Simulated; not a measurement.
# CsAlF4 (P-62m): F_i (9-fold void), q = +1

Aim: the structure, spin and electronic states of F_i (9-fold void) in CsAlF4 (P-62m) with charge +1. The model is a cell of 72 host atoms with 1 F put in.

Program: an electronic-structure code. Level of theory: plane-wave PAW DFT, PBEsol; relaxation and single points of a defect supercell at fixed charge in a uniform background. Results are calculated unless marked as measured.

## (1) Set-up

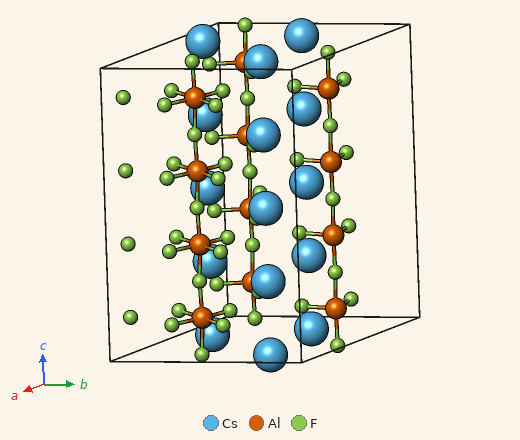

The starting structure, seen slightly off an axis (caesium blue, aluminium orange, fluorine green). Bonds to atoms that aren't drawn are left out. Some periodic images of atoms are drawn too.

The cell holds 73 atoms: 12 Cs, 12 Al and 49 F. Cell: a = 9.436 Å, b = 9.436 Å, c = 14.886 Å, α = 90.0°, β = 90.0°, γ = 120.0°. It derives from CsAlF4 (space group P-62m). Nearest the centre at fractional (0.667, 0.333, 0.625): F73 at 0.00 Å, F50 at 2.76 Å, F68 at 2.76 Å, F45 at 2.76 Å, F63 at 2.76 Å, F49 at 2.76 Å, F67 at 2.76 Å, Cs39 at 2.80 Å. The cell carries charge +1.

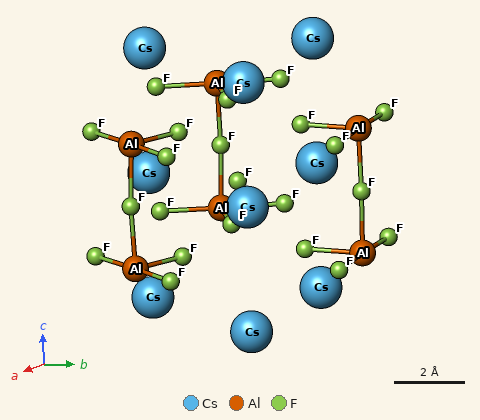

The atoms within 5 Å of the centre.

Coordinates:

```xyz
73
Lattice="9.4361 0.0000 0.0000 -4.7181 8.1719 0.0000 0.0000 0.0000 14.8865" Properties=species:S:1:pos:R:3 pbc="T T T"
Cs   -2.6842    4.6491    1.8608
Cs    2.0339    3.5228    1.8608
Cs    5.3684    0.0000    1.8608
Al    2.0652    0.0000    0.0000
Al    3.6855    6.3834    0.0000
Al   -1.0326    1.7885    0.0000
F     1.9888    0.0000    1.8608
F    -0.9944    1.7223    1.8608
F     3.2569    1.2954    0.0000
F    -3.9817    6.8965    0.0000
F     7.9634    0.0000    0.0000
F    -0.5066    3.4682    0.0000
F     4.2114    4.7037    0.0000
F     6.6859    2.1728    0.0000
F     3.7237    6.4496    1.8608
F     1.9678    5.9991    0.0000
F    -1.4612    6.8765    0.0000
F     0.7364    1.2754    0.0000
Cs   -2.6842    4.6491    5.5824
Cs    2.0339    3.5228    5.5824
Cs    5.3684    0.0000    5.5824
Al    2.0652    0.0000    3.7216
Al    3.6855    6.3834    3.7216
Al   -1.0326    1.7885    3.7216
F     1.9888    0.0000    5.5824
F    -0.9944    1.7223    5.5824
F     3.2569    1.2954    3.7216
F    -3.9817    6.8965    3.7216
F     7.9634    0.0000    3.7216
F    -0.5066    3.4682    3.7216
F     4.2114    4.7037    3.7216
F     6.6859    2.1728    3.7216
F     3.7237    6.4496    5.5824
F     1.9678    5.9991    3.7216
F    -1.4612    6.8765    3.7216
F     0.7364    1.2754    3.7216
Cs   -2.6842    4.6491    9.3040
Cs    2.0339    3.5228    9.3040
Cs    5.3684    0.0000    9.3040
Al    2.0652    0.0000    7.4432
Al    3.6855    6.3834    7.4432
Al   -1.0326    1.7885    7.4432
F     1.9888    0.0000    9.3040
F    -0.9944    1.7223    9.3040
F     3.2569    1.2954    7.4432
F    -3.9817    6.8965    7.4432
F     7.9634    0.0000    7.4432
F    -0.5066    3.4682    7.4432
F     4.2114    4.7037    7.4432
F     6.6859    2.1728    7.4432
F     3.7237    6.4496    9.3040
F     1.9678    5.9991    7.4432
F    -1.4612    6.8765    7.4432
F     0.7364    1.2754    7.4432
Cs   -2.6842    4.6491   13.0257
Cs    2.0339    3.5228   13.0257
Cs    5.3684    0.0000   13.0257
Al    2.0652    0.0000   11.1649
Al    3.6855    6.3834   11.1649
Al   -1.0326    1.7885   11.1649
F     1.9888    0.0000   13.0257
F    -0.9944    1.7223   13.0257
F     3.2569    1.2954   11.1649
F    -3.9817    6.8965   11.1649
F     7.9634    0.0000   11.1649
F    -0.5066    3.4682   11.1649
F     4.2114    4.7037   11.1649
F     6.6859    2.1728   11.1649
F     3.7237    6.4496   13.0257
F     1.9678    5.9991   11.1649
F    -1.4612    6.8765   11.1649
F     0.7364    1.2754   11.1649
F     4.7181    2.7240    9.3040
```

Screening for the image-charge correction: ε∞ = (2.16, 2.16, 2.23), ε0 = (6.67, 6.67, 8.00), computed on the host (DFPT, PBEsol).

The cell's shortest repeat is 9.4 Å.

## (2) Relaxation, PBEsol

The atoms start from small random displacements, which break the site symmetry. Forces are taken at one point at (¼, ¼, ¼). The cell holds 1 electron fewer than the neutral one, with a uniform background that keeps it neutral on the whole.

A first try with fixed occupations did not converge (100 cycles in all, 81 s). This run has a Fermi–Dirac width of 0.01 eV.

The input, qp1.relax_smeared/input.yaml:

```yaml
crystal:
  lattice:
    - [9.43611706, 3.0e-08, 0.0]
    - [-4.71805856, 8.17191707, 0.0]
    - [0.0, 0.0, 3.72161862]
  atoms:
    - { symbol: Cs, position: [0.0, 0.56891567, 0.5] }
    - { symbol: Cs, position: [0.43108433, 0.43108433, 0.5] }
    - { symbol: Cs, position: [0.56891567, 0.0, 0.5] }
    - { symbol: Al, position: [0.21885708, 0.0, 0.0] }
    - { symbol: Al, position: [0.78114292, 0.78114292, 0.0] }
    - { symbol: Al, position: [0.0, 0.21885708, 0.0] }
    - { symbol: F, position: [0.21076348, 0.0, 0.5] }
    - { symbol: F, position: [0.0, 0.21076348, 0.5] }
    - { symbol: F, position: [0.42440629, 0.15851452, 0.0] }
    - { symbol: F, position: [0.0, 0.84392516, 0.0] }
    - { symbol: F, position: [0.84392516, 0.0, 0.0] }
    - { symbol: F, position: [0.15851452, 0.42440629, 0.0] }
    - { symbol: F, position: [0.73410823, 0.57559371, 0.0] }
    - { symbol: F, position: [0.84148548, 0.26589177, 0.0] }
    - { symbol: F, position: [0.78923652, 0.78923652, 0.5] }
    - { symbol: F, position: [0.57559371, 0.73410823, 0.0] }
    - { symbol: F, position: [0.26589177, 0.84148548, 0.0] }
    - { symbol: F, position: [0.15607484, 0.15607484, 0.0] }
  supercell: [1, 1, 4]
  defects:
    - { interstitial: { symbol: F, position: [0.666667, 0.333333, 0.625] } }
total_charge: 1
basis:
  ecutwfc: 420
  xc_grid: 2
hamiltonian:
  xc: pbesol
kpoints:
  mp_grid: { grid: [1, 1, 1], shift: [0.25, 0.25, 0.25] }
scf:
  occupations: { method: fermi_dirac, width: 0.01 }
  max_iter: 100
output:
  forces: true
  charged_corrections: { epsilon: [2.16, 2.16, 2.23], static_epsilon: [6.67, 6.67, 8.0] }
relax:
  f_tol: 0.02
  max_steps: 80
  random_displacement: { seed: 213 }
checkpoint:
  write: "../qp1.relax_smeared.run"
  compress: false
  write_wavefunctions: true
  write_every: 100000
```

Command:

```
dft run input.yaml --threads 4 --pin off --max-ram 6594MiB --backend cpu --events-out ev --progress --plain --runs-dir out
```

Numbers of over 12 decimals in the logs are rounded to 6 here.

Output:

```text
[... repeated set-up lines and file paths are left out, and long positions are rounded to six places ...]
Engine: dft, aarch64-unknown-linux-gnu
Pseudopotentials: kind: paw
Pseudopotential: Cs, paw, valence charge 9, recommended cutoff 420 eV (normal), Cs.paw
Pseudopotential: Al, paw, valence charge 3, recommended cutoff 420 eV (normal), Al.paw
Pseudopotential: F, paw, valence charge 7, recommended cutoff 420 eV (normal), F.paw
Functional definition: PBEsol
  exchange = pbesol_x
  correlation = pbesol_c
Crystal: 73 atoms, lattice volume = 1147.913 Å³
Basis set: ecut = 420 eV, 22453 PW (Γ), exchange–correlation on 128×128×200 points (8 copies of the dense FFT grid, shifted against one another)
Bands: 316, of which v1, the nominal top of the filled ones, is band 243 counted from 1 (242 counted from 0)
Symmetry: 1 space group operations
k-points: 1
Non-local potential: Cs, projectors of the file, l = 0: 3, l = 1: 2, l = 2: 2, l = 3: 2
Non-local potential: Al, projectors of the file, l = 0: 2, l = 1: 2, l = 2: 1
Non-local potential: F, projectors of the file, l = 0: 2, l = 1: 2, l = 2: 1
PAW form: soft (Blöchl's): semilocal exchange-correlation on the pseudo side does not see the compensation charge
PAW frozen core: Cs, regenerated for the run's functional, and the local potential with it (the file was generated under x = pbe(κ = 0.804, μ = 0.219515), c = pbe(β = 0.066725))
PAW frozen core: Al, regenerated for the run's functional, and the local potential with it (the file was generated under x = pbe(κ = 0.804, μ = 0.219515), c = pbe(β = 0.066725))
PAW frozen core: F, regenerated for the run's functional, and the local potential with it (the file was generated under x = pbe(κ = 0.804, μ = 0.219515), c = pbe(β = 0.066725))
PAW one-centre angular grid: Cs, 194 points (default); XC on 64 Gauss nodes
PAW one-centre angular grid: Al, 110 points (default); XC on 64 Gauss nodes
PAW one-centre angular grid: F, 110 points (default); XC on 64 Gauss nodes
Initial density: superposition of atomic densities (neutral atoms scaled as one to the charged cell's electrons: chi_scale 0, normalization atom), corrected by the library's trained network
Initial wavefunctions: pseudopotential atomic-orbital guess
Functional: x = pbesol(κ = 0.804, μ = 0.123457), c = pbesol(β = 0.046)
SCF iter   1: F=—  HF=-112653.871324 eV  |F-HF|=—  |Δ(HF+E_count)|=         —  Δρ=4.72e-2  dr2=2.66e1  ethr=1.77e-3  ⟨swp⟩=7.0  Hψ=1439  notcnv=0  defer=34
preconditioner: auto → Resta (q_TF=auto, 2.364 Å⁻¹)  ε∞=3.0  [insulator: Δε(μ)=0.129 eV  Ē_g=17.061 eV  σ=0.010 eV  W_gap=1.00  n_scr=262 (ndim 8)  ℏωp=24.2 eV  f_vac=0.095  D(μ)=0.67/eV (n_scr^D=0)  ε∞_Penn≈3.0]
SCF iter   2: F=—  HF=-112657.323031 eV  |F-HF|=—  |Δ(HF+E_count)|=    3.45e0  Δρ=6.04e-2  dr2=4.12e1  ethr=1.77e-3  ⟨swp⟩=4.0  Hψ=812  notcnv=0  defer=63
SCF iter   3: F=—  HF=-112653.086022 eV  |F-HF|=—  |Δ(HF+E_count)|=    4.24e0  Δρ=4.42e-2  dr2=2.31e1  ethr=1.77e-3  ⟨swp⟩=2.0  Hψ=614  notcnv=0  defer=65
SCF iter   4: F=—  HF=-112651.586316 eV  |F-HF|=—  |Δ(HF+E_count)|=    1.50e0  Δρ=3.35e-2  dr2=1.59e1  ethr=1.77e-3  ⟨swp⟩=2.0  Hψ=591  notcnv=0  defer=65
SCF iter   5: F=—  HF=-112651.415594 eV  |F-HF|=—  |Δ(HF+E_count)|=   1.71e-1  Δρ=3.13e-2  dr2=1.36e1  ethr=1.77e-3  ⟨swp⟩=2.0  Hψ=252  notcnv=0  defer=65
SCF iter   6: F=—  HF=-112651.378311 eV  |F-HF|=—  |Δ(HF+E_count)|=   3.73e-2  Δρ=3.81e-2  dr2=1.72e1  ethr=1.77e-3  ⟨swp⟩=1.0  Hψ=251  notcnv=0  defer=65
SCF iter   7: F=—  HF=-112651.261011 eV  |F-HF|=—  |Δ(HF+E_count)|=   1.17e-1  Δρ=3.54e-2  dr2=1.65e1  ethr=1.77e-3  ⟨swp⟩=1.0  Hψ=251  notcnv=0  defer=65
SCF iter   8: F=—  HF=-112651.198868 eV  |F-HF|=—  |Δ(HF+E_count)|=   6.21e-2  Δρ=4.02e-2  dr2=2.10e1  ethr=1.77e-3  ⟨swp⟩=1.0  Hψ=251  notcnv=0  defer=65
SCF iter   9: F=—  HF=-112651.042543 eV  |F-HF|=—  |Δ(HF+E_count)|=   1.56e-1  Δρ=3.41e-2  dr2=1.46e1  ethr=1.77e-3  ⟨swp⟩=1.0  Hψ=251  notcnv=0  defer=65
SCF iter  10: F=—  HF=-112651.031678 eV  |F-HF|=—  |Δ(HF+E_count)|=   1.09e-2  Δρ=3.63e-2  dr2=1.61e1  ethr=1.77e-3  ⟨swp⟩=1.0  Hψ=364  notcnv=0  defer=65
SCF iter  11: F=—  HF=-112651.012772 eV  |F-HF|=—  |Δ(HF+E_count)|=   1.89e-2  Δρ=3.12e-2  dr2=1.29e1  ethr=1.77e-3  ⟨swp⟩=1.0  Hψ=251  notcnv=0  defer=65
SCF iter  12: F=—  HF=-112651.190543 eV  |F-HF|=—  |Δ(HF+E_count)|=   1.78e-1  Δρ=3.51e-2  dr2=1.35e1  ethr=1.77e-3  ⟨swp⟩=2.0  Hψ=454  notcnv=0  defer=65
SCF iter  13: F=—  HF=-112650.689890 eV  |F-HF|=—  |Δ(HF+E_count)|=   5.01e-1  Δρ=2.61e-2  dr2=5.63e0  ethr=1.77e-3  ⟨swp⟩=1.0  Hψ=364  notcnv=0  defer=65
SCF iter  14: F=—  HF=-112650.794925 eV  |F-HF|=—  |Δ(HF+E_count)|=   1.05e-1  Δρ=2.74e-2  dr2=8.82e0  ethr=1.16e-3  ⟨swp⟩=2.0  Hψ=464  notcnv=0  defer=65
SCF iter  15: F=—  HF=-112650.639537 eV  |F-HF|=—  |Δ(HF+E_count)|=   1.55e-1  Δρ=2.17e-2  dr2=4.55e0  ethr=1.16e-3  ⟨swp⟩=3.0  Hψ=368  notcnv=0  defer=63
SCF iter  16: F=—  HF=-112650.566737 eV  |F-HF|=—  |Δ(HF+E_count)|=   7.28e-2  Δρ=2.19e-2  dr2=4.24e0  ethr=9.36e-4  ⟨swp⟩=1.0  Hψ=253  notcnv=0  defer=63
SCF iter  17: F=—  HF=-112650.534510 eV  |F-HF|=—  |Δ(HF+E_count)|=   3.22e-2  Δρ=1.79e-2  dr2=2.85e0  ethr=8.73e-4  ⟨swp⟩=1.0  Hψ=253  notcnv=0  defer=63
SCF iter  18: F=—  HF=-112650.516343 eV  |F-HF|=—  |Δ(HF+E_count)|=   1.82e-2  Δρ=1.81e-2  dr2=3.49e0  ethr=5.87e-4  ⟨swp⟩=1.0  Hψ=253  notcnv=0  defer=63
SCF iter  19: F=—  HF=-112650.471380 eV  |F-HF|=—  |Δ(HF+E_count)|=   4.50e-2  Δρ=1.23e-2  dr2=1.50e0  ethr=5.87e-4  ⟨swp⟩=1.0  Hψ=253  notcnv=0  defer=63
SCF iter  20: F=—  HF=-112650.614235 eV  |F-HF|=—  |Δ(HF+E_count)|=   1.43e-1  Δρ=2.44e-2  dr2=1.27e1  ethr=3.09e-4  ⟨swp⟩=2.0  Hψ=367  notcnv=0  defer=63  recentre
SCF iter  21: F=—  HF=-112650.461791 eV  |F-HF|=—  |Δ(HF+E_count)|=   1.52e-1  Δρ=1.17e-2  dr2=1.66e0  ethr=3.09e-4  ⟨swp⟩=2.0  Hψ=262  notcnv=0  defer=63
SCF iter  22: F=—  HF=-112650.461055 eV  |F-HF|=—  |Δ(HF+E_count)|=   7.36e-4  Δρ=1.20e-2  dr2=1.72e0  ethr=3.09e-4  ⟨swp⟩=2.0  Hψ=262  notcnv=0  defer=63
SCF iter  23: F=—  HF=-112650.497356 eV  |F-HF|=—  |Δ(HF+E_count)|=   3.63e-2  Δρ=2.46e-2  dr2=4.37e0  ethr=3.09e-4  ⟨swp⟩=2.0  Hψ=262  notcnv=0  defer=63  recentre
SCF iter  24: F=—  HF=-112650.471921 eV  |F-HF|=—  |Δ(HF+E_count)|=   2.54e-2  Δρ=1.49e-2  dr2=1.34e0  ethr=3.09e-4  ⟨swp⟩=2.0  Hψ=262  notcnv=0  defer=63
SCF iter  25: F=—  HF=-112650.482556 eV  |F-HF|=—  |Δ(HF+E_count)|=   1.06e-2  Δρ=1.23e-2  dr2=2.81e0  ethr=2.77e-4  ⟨swp⟩=1.0  Hψ=253  notcnv=0  defer=63
SCF iter  26: F=—  HF=-112650.480999 eV  |F-HF|=—  |Δ(HF+E_count)|=   1.56e-3  Δρ=9.93e-3  dr2=8.29e-1  ethr=2.77e-4  ⟨swp⟩=2.0  Hψ=365  notcnv=0  defer=63
[...]
[... the SCF cycles and remarks between the steps are left out from here to the last step ...]
relax step   2: F+E_penalty+E_count = -112651.27398115 eV  Δ(F+E_penalty+E_count) = -8.823e-1 eV  max|allowed force component| = 1.648e0 eV/Å  Δτ_max = 0.1227 Å  (37 SCF iters, dr2 threshold 1.00e-4 eV, accepted)
relax step   3: F+E_penalty+E_count = -112652.04923645 eV  Δ(F+E_penalty+E_count) = -7.753e-1 eV  max|allowed force component| = 1.347e-1 eV/Å  Δτ_max = 0.1345 Å  (28 SCF iters, dr2 threshold 1.00e-4 eV, accepted)
relax step   4: F+E_penalty+E_count = -112652.06685547 eV  Δ(F+E_penalty+E_count) = -1.762e-2 eV  max|allowed force component| = 1.026e-1 eV/Å  Δτ_max = 0.1153 Å  (41 SCF iters, dr2 threshold 1.13e-6 eV, accepted)
relax step   5: F+E_penalty+E_count = -112652.07192931 eV  Δ(F+E_penalty+E_count) = -5.074e-3 eV  max|allowed force component| = 3.138e-2 eV/Å  Δτ_max = 0.0770 Å  (29 SCF iters, dr2 threshold 6.58e-7 eV, accepted)
relax step   6: F+E_penalty+E_count = -112652.07324462 eV  Δ(F+E_penalty+E_count) = -1.315e-3 eV  max|allowed force component| = 3.541e-2 eV/Å  Δτ_max = 0.0816 Å  (36 SCF iters, accepted)
relax step   7: F+E_penalty+E_count = -112652.07374432 eV  Δ(F+E_penalty+E_count) = -4.997e-4 eV  max|allowed force component| = 2.470e-2 eV/Å  Δτ_max = 0.0151 Å  (31 SCF iters, accepted)
SCF iter   1: F=—  HF=-112652.078999 eV  |F-HF|=—  |Δ(HF+E_count)|=         —  Δρ=1.55e-3  dr2=2.21e-2  ethr=1.49e-3  ⟨swp⟩=4.0  Hψ=635  notcnv=0  defer=3
[...]
SCF iter  15: F=—  HF=-112652.073974 eV  |F-HF|=—  |Δ(HF+E_count)|=   1.15e-6  Δρ=5.79e-5  dr2=2.34e-5  ethr=6.98e-9  ⟨swp⟩=1.0  Hψ=251  notcnv=0  defer=65
SCF iter  16: F=—  HF=-112652.073972 eV  |F-HF|=—  |Δ(HF+E_count)|=   1.97e-6  Δρ=2.16e-5  dr2=5.61e-6  ethr=4.81e-9  ⟨swp⟩=1.0  Hψ=251  notcnv=0  defer=65
SCF iter  17: F=—  HF=-112652.073972 eV  |F-HF|=—  |Δ(HF+E_count)|=   3.15e-7  Δρ=1.79e-5  dr2=4.14e-6  ethr=1.16e-9  ⟨swp⟩=1.0  Hψ=251  notcnv=0  defer=65
SCF iter  18: F=—  HF=-112652.073973 eV  |F-HF|=—  |Δ(HF+E_count)|=   4.97e-7  Δρ=2.79e-5  dr2=4.22e-6  ethr=8.52e-10  ⟨swp⟩=2.0  Hψ=315  notcnv=0  defer=65
SCF iter  19: F=—  HF=-112652.073973 eV  |F-HF|=—  |Δ(HF+E_count)|=   1.63e-7  Δρ=1.79e-5  dr2=2.63e-6  ethr=8.52e-10  ⟨swp⟩=1.0  Hψ=251  notcnv=0  defer=65
SCF iter  20: F=—  HF=-112652.073973 eV  |F-HF|=—  |Δ(HF+E_count)|=   4.91e-8  Δρ=1.23e-5  dr2=1.63e-6  ethr=5.42e-10  ⟨swp⟩=1.0  Hψ=251  notcnv=0  defer=65
SCF iter  21: F=—  HF=-112652.073973 eV  |F-HF|=—  |Δ(HF+E_count)|=   6.96e-8  Δρ=1.00e-5  dr2=1.35e-6  ethr=3.34e-10  ⟨swp⟩=1.0  Hψ=251  notcnv=0  defer=65
SCF iter  22: F=—  HF=-112652.073973 eV  |F-HF|=—  |Δ(HF+E_count)|=   8.77e-8  Δρ=6.55e-6  dr2=5.77e-7  ethr=2.78e-10  ⟨swp⟩=1.0  Hψ=251  notcnv=0  defer=65
SCF iter  23: F=—  HF=-112652.073973 eV  |F-HF|=—  |Δ(HF+E_count)|=   2.37e-9  Δρ=5.64e-6  dr2=3.28e-7  ethr=1.19e-10  ⟨swp⟩=1.0  Hψ=251  notcnv=0  defer=65
SCF iter  24: F=—  HF=-112652.073973 eV  |F-HF|=—  |Δ(HF+E_count)|=   9.92e-9  Δρ=7.29e-6  dr2=4.23e-7  ethr=6.75e-11  ⟨swp⟩=2.0  Hψ=252  notcnv=0  defer=65
SCF iter  25: F=—  HF=-112652.073973 eV  |F-HF|=—  |Δ(HF+E_count)|=   6.93e-9  Δρ=4.22e-6  dr2=1.99e-7  ethr=6.75e-11  ⟨swp⟩=1.0  Hψ=251  notcnv=0  defer=65
SCF iter  26: F=—  HF=-112652.073973 eV  |F-HF|=—  |Δ(HF+E_count)|=   6.88e-9  Δρ=5.31e-6  dr2=1.61e-7  ethr=4.10e-11  ⟨swp⟩=1.0  Hψ=251  notcnv=0  defer=65
SCF iter  27: F=-112652.073972 eV  HF=-112652.073973 eV  |F-HF|=3.52e-8  |Δ(HF+E_count)|=   7.17e-9  Δρ=1.72e-6  dr2=4.04e-8  ethr=2.06e-11  ⟨swp⟩=2.0  Hψ=766  notcnv=0
SCF 8 converged in 27 iterations: F = -112652.073972 eV  dr2 = 4.04e-8
relax step   8: F+E_penalty+E_count = -112652.07397247 eV  Δ(F+E_penalty+E_count) = -2.281e-4 eV  max|allowed force component| = 6.676e-3 eV/Å  Δτ_max = 0.0190 Å  (27 SCF iters, accepted)
NSCF: frozen V_eff on 1 k-points
the band table was solved once a step of the walk had ended and its energy, with any forces and stress, was formed, with the checks that follow a solve (1284 applications of the Hamiltonian). They found nothing against the state; [...]
SCF converged after 27 iterations
Free energy (F): -112652.073972 eV
Harris-Foulkes:  -112652.073973 eV  (|F-HF|=3.52e-8)
Internal energy: -112652.045175 eV  (E = F + TS)
E sigma→0 (E₀):  -112652.059574 eV
Entropy (-TS):   -0.028797 eV (-0.394 meV/atom)
Fermi energy:    1.638113 eV
--- Per-component energies (eV) ---
  E_band       = -2395.219155
  E_kinetic    = 12172.664820
  E_local      = -39063.326569  (includes V_loc(G=0)·N_el)
  E_nonlocal   = 4098.839871
  E_hartree    = 15397.730122
  E_xc         = -6418.401158
  E_vxc        = -6860.310924  (∫ρ·V_xc dr)
  E_paw        = -74755.872258  (= ΣΔE_a)
  E_vpaw       = -3538.645407  (= ΣTr[D̂ρ^β])
  E_aug_tail   = 0.101149  (compensation charges beyond the density's cutoff)
  E_ewald      = -24087.820430
  E_core_change = 4.039278  (= ΣΔE_core)
  E_smearing   = -0.028797  (= −TS)
  E_closure    = 0.000000  (closes the sum)
  E_deformation_potential = 12.962463  (in the stress; not in F)
  Σ components = -112652.073972   (vs F -112652.073972, Δ=0.00e0)
--- Forces (eV/Å), atoms counted from 1 ---
  atom   1  Cs     0.00043555     0.00051186     0.00040626
  atom   2  Cs    -0.00056358    -0.00098361     0.00026794
  [... 34 atoms left out ...]
  atom  37  Cs     0.00545689     0.00571441    -0.00048794
  atom  38  Cs     0.00142889     0.00007141    -0.00050616
  atom  39  Cs    -0.00089379     0.00203994    -0.00020416
  [... 5 atoms left out ...]
  atom  45  F      0.00009048     0.00201030    -0.00093086
  [... 3 atoms left out ...]
  atom  49  F     -0.00630398    -0.00352940    -0.00085505
  atom  50  F      0.00182220    -0.00250515     0.00052550
  [... 12 atoms left out ...]
  atom  63  F      0.00053574     0.00233210     0.00068782
  [... 3 atoms left out ...]
  atom  67  F     -0.00572683    -0.00399741    -0.00012170
  atom  68  F      0.00178380    -0.00333131     0.00028510
  [... 4 atoms left out ...]
  atom  73  F     -0.00328148    -0.00667687     0.00043436
  max |Σ_I F_I| component: 1.28e-4 eV/Å
--- Charged-cell corrections in eV (Makov–Payne, q = +1.000 e, ε = [6.670, 6.670, 8.000]) ---
  F (periodic)     = -112652.073972  (uncorrected; the corrections below are reported, never added to it)
  E_corr1          = +0.258125  (monopole, q²α_M/2ε̄L, of the cell on which ε is isotropic)
  F Makov-Payne    = -112651.815847  (F + E_corr1; no measured alignment; for a localised charge, not one spread in a band: unchecked)
  no potential alignment in this run, which stands beside a crystal: run the host's input off dft write-host-input, and read the two finished runs by dft place-levels (neither reads a slab, a wire or a sheet, whose cell leaves a vacuum)
--- Band table (eV) ---
  k-point 0: bands = ["-20.0235", "-19.9375", "-19.8317", "-19.7215", [... 308 left out ...] "14.2108", "14.2418", "14.2671", "14.3012"]
--- Relaxed structure (8 steps of the walk, 8 accepted, 0 SCFs on fresh bases) ---
  F+E_penalty+E_count = -112652.07397247 eV   max|allowed force component| = 6.676e-3 eV/Å
  atoms:
    - { symbol: Cs, position: [-0.001021, 0.568708, 0.124875] }
    - { symbol: Cs, position: [0.432065, 0.432552, 0.124873] }
    [... 34 atoms left out ...]
    - { symbol: Cs, position: [-0.008258, 0.563238, 0.624828] }
    - { symbol: Cs, position: [0.441932, 0.424261, 0.624928] }
    - { symbol: Cs, position: [0.555598, -0.022947, 0.624754] }
    [... 5 atoms left out ...]
    - { symbol: F, position: [0.422495, 0.156522, 0.493737] }
    [... 3 atoms left out ...]
    - { symbol: F, position: [0.732533, 0.577900, 0.495622] }
    - { symbol: F, position: [0.846548, 0.271252, 0.494228] }
    [... 12 atoms left out ...]
    - { symbol: F, position: [0.422238, 0.157745, 0.756030] }
    [... 3 atoms left out ...]
    - { symbol: F, position: [0.733337, 0.578097, 0.754112] }
    - { symbol: F, position: [0.845926, 0.270804, 0.755255] }
    [... 4 atoms left out ...]
    - { symbol: F, position: [0.663699, 0.308991, 0.624877] }
```

Run time: 5.4 min. Hardware: 4 threads of Arm Neoverse V2, shared host; peak memory 2.2 GiB; 21 min of CPU time.

(Continued in part 2 of 2.)

[Logs are printed without paths, hosts, clocks, repeated set-up lines and the standing remarks that a program may print on its own settings, such as how far it seeks lower states.]

[Hosts, paths, dates, database ids (printed as entryN), source tags and the programs' standing remarks are cut or masked in the printed files.]

[A defect's name tells the site on which it was built; relaxed atoms can leave that site.]

[For some hosts the program warned that the k-mesh of the response run may be too coarse for force constants and the static dielectric constant; such warnings are not shown here.]
